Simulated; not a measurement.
# The band structure of InGaSe₂

A single layer of InGaSe₂ with a hexagonal cell, 5.1 Å from its lowest to its highest nuclei; a = 3.943 Å in the plane. These bands were taken from a PBE calculation by the program (a plane-wave cutoff of 420 eV and 8 × 8 × 1 k-points). Zero is the top of the valence band.

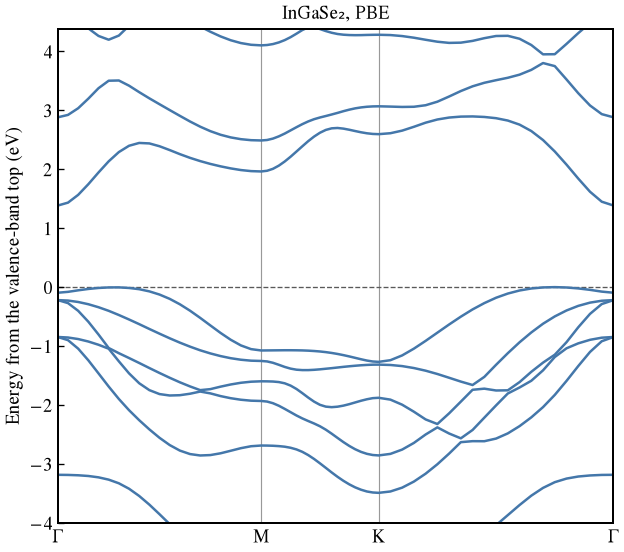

Along this path the valence-band top lies between Γ and K (about 25 % of the way from Γ) and the conduction-band bottom at Γ. The gap between them is 1.39 eV and indirect; the smallest vertical gap is 1.48 eV, at Γ. Another maximum, between Γ and M (about 30 % of the way from Γ), lies only 4 meV lower. Gaps from PBE tend to fall short of measured ones, often by a third or more. Spin–orbit coupling is left out.

Cost of the run (SCF and bands, PBE, InGaSe2, 4 atoms, k-mesh 8×8×1, cutoff 420 eV): 14 s of wall time on 4 threads of Arm Neoverse V2, shared host.
